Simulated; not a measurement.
# SrO (Fm-3m): S_O, q = 0, part 2 of 2

One charge state (0) of a substitutional impurity in SrO (Fm-3m), run in a cell of 54 host atoms with 1 O taken out and 1 S put in.

Plane-wave PAW DFT, r2SCAN; relaxation and single points of a defect supercell.

So far: The structure; Relaxation, r2SCAN.

**3. Single point on the relaxed structure**

Level of this step: plane-wave PAW DFT, r2SCAN; single point of a neutral defect supercell on the structure relaxed with r2SCAN; PAW set soft_1.

Defect states can disperse in a cell of this size, so the energy is taken again at a 2×2×2 shifted mesh, on the relaxed structure. This run also reports how far each state near the gap is spread.

The sampling is now a 2×2×2 shifted mesh.

q0.point/input.yaml

```yaml
crystal:
  checkpoint: "../q0.relax.run"
  host: checkpoint
basis:
  ecutwfc: 500
  xc_grid: 2
hamiltonian:
  xc: r2scan
  pseudopotentials: { kind: paw, paw: { folder: soft_1 } }
kpoints:
  mp_grid: { grid: [2, 2, 2], shift: [0.5, 0.5, 0.5] }
scf:
  occupations: { method: fermi_dirac, width: 0.01 }
  max_iter: 100
output:
  forces: true
  eigenvalues: true
  charged_corrections:
    epsilon: 3.86
    static_epsilon: 21.43
    defect_position: [0.666667, 0.666667, 0.333333]
  eigenstates: { localisation: true }
  populations: true
  band_densities: [{ bands: [v1, v1] }, { bands: [c1, c1] }]
  write_density: true
  write_potential: true
  volumetric_format: npy
checkpoint:
  read: "../q0.relax.run"
  write: "../q0.point.run"
  compress: false
  write_wavefunctions: false
  write_every: 100000
```

Run with:

```console
> dft run input.yaml --threads 4 --pin off --max-ram 15073MiB --backend cpu --events-out ev --progress --plain --runs-dir out
```

Numbers of over 12 decimals in the logs are rounded to 6 here.

Log:

```text
[...]
crystal.checkpoint: the structure is that of <dir>, a `relax` run, at its step 4: its result, under r2scan at a charge of 0 e; 54 atoms read, 0 with a starting moment; crystal.structure_sha256 for this input is
[...]
Crystal: 54 atoms, lattice volume = 927.516 Å³
Basis set: ecut = 500 eV, 23505 PW (Γ), exchange–correlation on 160×160×160 points (8 copies of the dense FFT grid, shifted against one another)
Bands: 270, of which v1, the nominal top of the filled ones, is band 216 counted from 1 (215 counted from 0)
Symmetry: 1 space group operations
[...]
k-points: 4 of 8 (time reversal used)
[...]
Stability of the state it starts from, as read at its close in the unpolarized treatment: not read negative (Ritz values of 1 − χ₀K, real part plus size of imaginary part, from 1.0 to 1.7, by its mixing steps under no symmetry)
[...]
SCF iter   1: F=—  HF=-111768.190213 eV  |F-HF|=—  |Δ(HF+E_count)|=         —  Δρ=6.00e-4  dr2=3.59e-3  dr2_τ=1.89e-4  ethr=4.60e-7  ⟨swp⟩=11.2  Hψ=10667  notcnv=0  defer=26
eigensolver tolerance schedule calibrated: the retry pair's looser diagonalisation under-reported the residual by θ = 0.45 (0.12/decade); [...]
[...]
SCF iter   2: F=—  HF=-111768.189474 eV  |F-HF|=—  |Δ(HF+E_count)|=   7.39e-4  Δρ=2.93e-4  dr2=3.83e-4  dr2_τ=1.41e-4  ethr=4.60e-7  ⟨swp⟩=2.0  Hψ=1990  notcnv=0  defer=41
[...]
SCF iter   6: F=-111768.191202 eV  HF=-111768.191202 eV  |F-HF|=5.54e-8  |Δ(HF+E_count)|=   2.51e-8  Δρ=3.62e-6  dr2=9.11e-8  dr2_τ=1.22e-8  ethr=1.70e-11  ⟨swp⟩=20.5  Hψ=10466  notcnv=0
SCF 1 converged in 6 iterations: F = -111768.191202 eV  dr2 = 9.11e-8
[...]
SCF converged after 6 iterations
Free energy (F): -111768.191202 eV
[...]
Internal energy: -111768.191202 eV  (E = F + TS)
E sigma→0 (E₀):  -111768.191202 eV
Fermi energy:    9.618097 eV
[...]
--- Forces (eV/Å), atoms counted from 1 ---
  atom   1  Sr    -0.00616270    -0.00609746     0.00090247
  atom   2  O     -0.00200941    -0.00208199    -0.00167896
  [... 13 atoms left out ...]
  atom  16  O      0.00029716     0.00249091     0.00278095
  [... 10 atoms left out ...]
  atom  27  Sr    -0.00426265    -0.00237040     0.00931315
  [... 3 atoms left out ...]
  atom  31  Sr    -0.00264103     0.00869198    -0.00250926
  [... 1 atom left out ...]
  atom  33  Sr    -0.00867871     0.00318684     0.00329393
  [... 9 atoms left out ...]
  atom  43  Sr     0.00905225    -0.00243486    -0.00304425
  [... 1 atom left out ...]
  atom  45  Sr     0.00196611    -0.00828347     0.00313423
  [... 2 atoms left out ...]
  atom  48  O      0.00017605     0.00178824    -0.00237884
  atom  49  Sr     0.00342201     0.00259436    -0.00886641
  [... 2 atoms left out ...]
  atom  52  S     -0.00031029    -0.00006497    -0.00039808
  [... 1 atom left out ...]
  atom  54  O      0.00376072     0.00322514    -0.00028125
  max |Σ_I F_I| component: 2.11e-3 eV/Å
--- Band table (eV) ---
[...]
[... further k-points left out ...]
--- Löwdin populations: 54 sites ---
  site symbol       q [e]
     0     Sr      8.3316
     1      O      7.3838
  [... 13 atoms left out ...]
    15      O      7.3750
  [... 10 atoms left out ...]
    26     Sr      8.3423
  [... 3 atoms left out ...]
    30     Sr      8.3423
  [... 1 atom left out ...]
    32     Sr      8.3423
  [... 9 atoms left out ...]
    42     Sr      8.3423
  [... 1 atom left out ...]
    44     Sr      8.3423
  [... 2 atoms left out ...]
    47      O      7.3751
    48     Sr      8.3423
  [... 2 atoms left out ...]
    51      S      7.3398
  [... 1 atom left out ...]
    53      O      7.3750
  spilling = 0.018135 (of n_electrons = 432.000000)
--- Band densities, each state counted as filled ---
  window                                       electrons  max residual (eV)  cut levels
  bands: [v1, v1]                               2.000000             3.1e-9           1
  bands: [c1, c1]                               2.000000             3.1e-4           1
```

It took 2.2 min on 4 threads of Arm Neoverse V1, shared host; peak memory 5.6 GiB.

The column dr2 measures how far the density is from self-consistency, as an energy; F and HF (Harris–Foulkes) agree once it is small.

Under r2SCAN at a 2×2×2 shifted mesh the largest force component on this structure is 0.01 eV/Å.

From eigenstates.tsv, first k-point; energies on the run's zero. The participation number counts the atoms that a state is spread over, of 54; bands count from 0.

| spin | band | energy (eV) | occupation | participation | largest share on | share |
| --- | --- | --- | --- | --- | --- | --- |
| both | 210 | 7.450 | 2.00 | 21.9 | O4 | 0.07 |
| both | 211 | 7.505 | 2.00 | 20.7 | O6 | 0.07 |
| both | 212 | 7.505 | 2.00 | 20.7 | O6 | 0.07 |
| both | 213 | 7.558 | 2.00 | 8.8 | S52 | 0.30 |
| both | 214 | 7.642 | 2.00 | 10.2 | S52 | 0.26 |
| both | 215 | 7.642 | 2.00 | 10.2 | S52 | 0.26 |
| both | 216 | 11.819 | 0.00 | 49.1 | Sr27 | 0.03 |
| both | 217 | 11.819 | 0.00 | 49.1 | Sr31 | 0.03 |
| both | 218 | 11.901 | 0.00 | 47.9 | S52 | 0.04 |
| both | 219 | 12.288 | 0.00 | 48.1 | Sr31 | 0.03 |
| both | 220 | 12.288 | 0.00 | 48.1 | Sr33 | 0.03 |

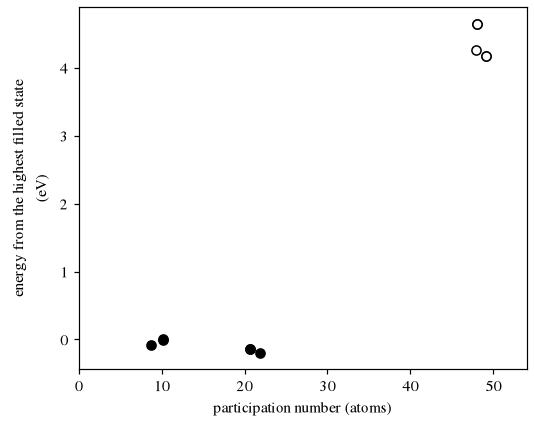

States next to the filling edge at the first k-point: energy against spread. Filled marks are occupied, open marks empty.

Under r2SCAN at the first k-point of a 2×2×2 shifted mesh, the highest filled state is spread over 10 of 54 atoms, and the lowest empty one, 4.18 eV above it, is spread over 49 of 54 atoms.

Valence electrons by atom (Löwdin), nearest atoms first, with the excess over far atoms of the same element, which can also hold differences between inequivalent host sites (the log counts sites from 0):

| atom | distance from the centre (Å) | electrons | excess |
| --- | --- | --- | --- |
| S52 | 0.01 | 7.340 | - |
| Sr45 | 2.74 | 8.342 | 0.011 |
| Sr33 | 2.75 | 8.342 | 0.011 |
| Sr27 | 2.75 | 8.342 | 0.011 |
| Sr49 | 2.75 | 8.342 | 0.011 |
| Sr43 | 2.76 | 8.342 | 0.011 |
| Sr31 | 2.76 | 8.342 | 0.011 |
| O54 | 3.68 | 7.375 | -0.004 |

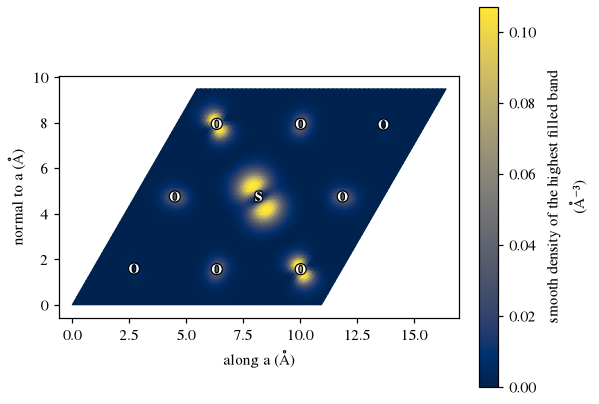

Smooth density of the highest filled band in the ac plane at fractional y = 0.667, through the centre, with atoms of O and S within 0.45 Å of it.

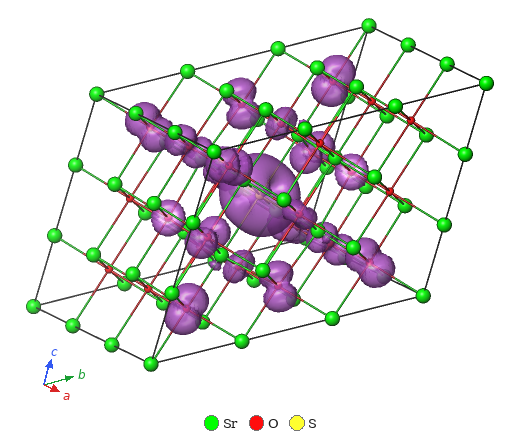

Surface of smooth density of the highest filled band = 0.0092 Å⁻³, which holds about 70 % of the integral of its size. Bonds to atoms that aren't drawn are left out.

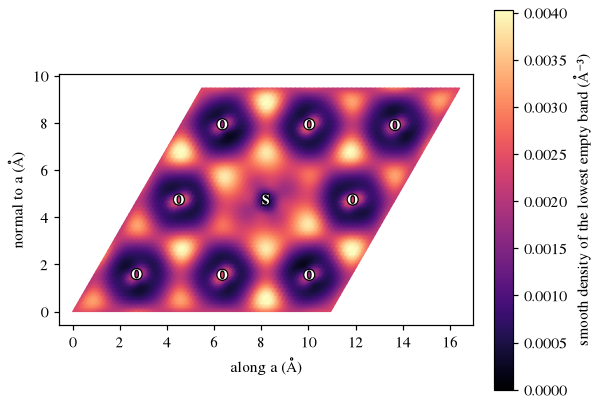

Smooth density of the lowest empty band in the ac plane at fractional y = 0.667, through the centre, with atoms of O and S within 0.45 Å of it.

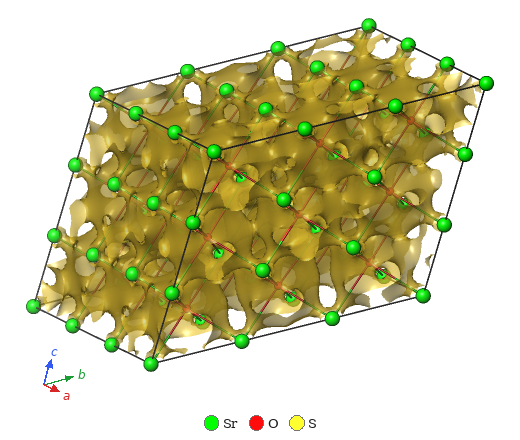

Surface of smooth density of the lowest empty band = 0.0023 Å⁻³, which holds about 70 % of the integral of its size. Bonds to atoms that aren't drawn are left out.

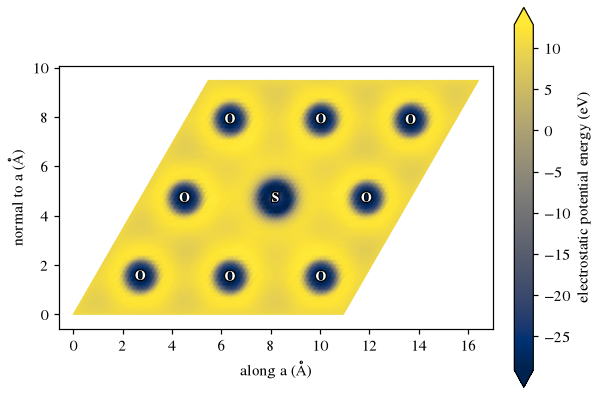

Electrostatic potential energy in the ac plane at fractional y = 0.667, through the centre, with atoms of O and S within 0.45 Å of it. With pseudopotentials it is smooth inside the atoms' cores, unlike the true potential.

From the caveats of place-levels on the r2SCAN run of this state at a 2×2×2 shifted mesh, each cut to its opening words:

- charge 0: its alignment with the host at atomic sites is doubtful: the cell is too small to show whether the defect's potential has decayed: take a larger one

**4. Summary of results**

```yaml
charge: 0
total_moment: none, the run has no spin polarisation
energy_gained_in_the_first_finished_relaxation_of_this_state_as_set_up: 2.09 eV, from the randomly displaced start
largest_displacement_from_the_ideal_sites: 0.17 Å
neighbours_of_s52: Sr 2.75, Sr 2.75, Sr 2.75, Sr 2.75, Sr 2.75, Sr 2.75 Å
move_of_s52_off_its_site: 0.00 Å
highest_filled_state_at_the_first_k_point: spread over 10 of 54 atoms
lowest_empty_state_at_the_first_k_point: 4.18 eV above it, spread over 49 of 54 atoms
```

**Reading.** At charge 0 the cell relaxes by 2.09 eV from its start (a figure that depends in part on that start) in its first finished relaxation; after the last one (r2SCAN) atoms stand up to 0.17 Å from the ideal sites; at the first k-point the highest filled state is spread over 10 of 54 atoms and the lowest empty one lies 4.18 eV above it. place-levels (r2SCAN) holds charge 0 at 0 μB, and puts (+1/0) at 0.00 eV (with band filling) and (0/−1) at 3.83 eV (with band filling) above the valence top, with a gap of 3.80 eV. The energy fell by 2.087 eV from the randomly displaced start; against the sites as typed, Sr33 ends farthest off, by 0.17 Å, once the mean shift is taken out. Limits: r2SCAN makes the gap too small and tends to spread out bound carriers.

[Logs are printed without paths, hosts, clocks, repeated set-up lines and the standing remarks that a program may print on its own settings, such as how far it seeks lower states.]

[Hosts, paths, dates, database ids (printed as entryN), source tags and the programs' standing remarks are cut or masked in the printed files.]

[A defect's name tells the site on which it was built; relaxed atoms can leave that site.]

[For some hosts the program warned that the k-mesh of the response run may be too coarse for force constants and the static dielectric constant; such warnings are not shown here.]
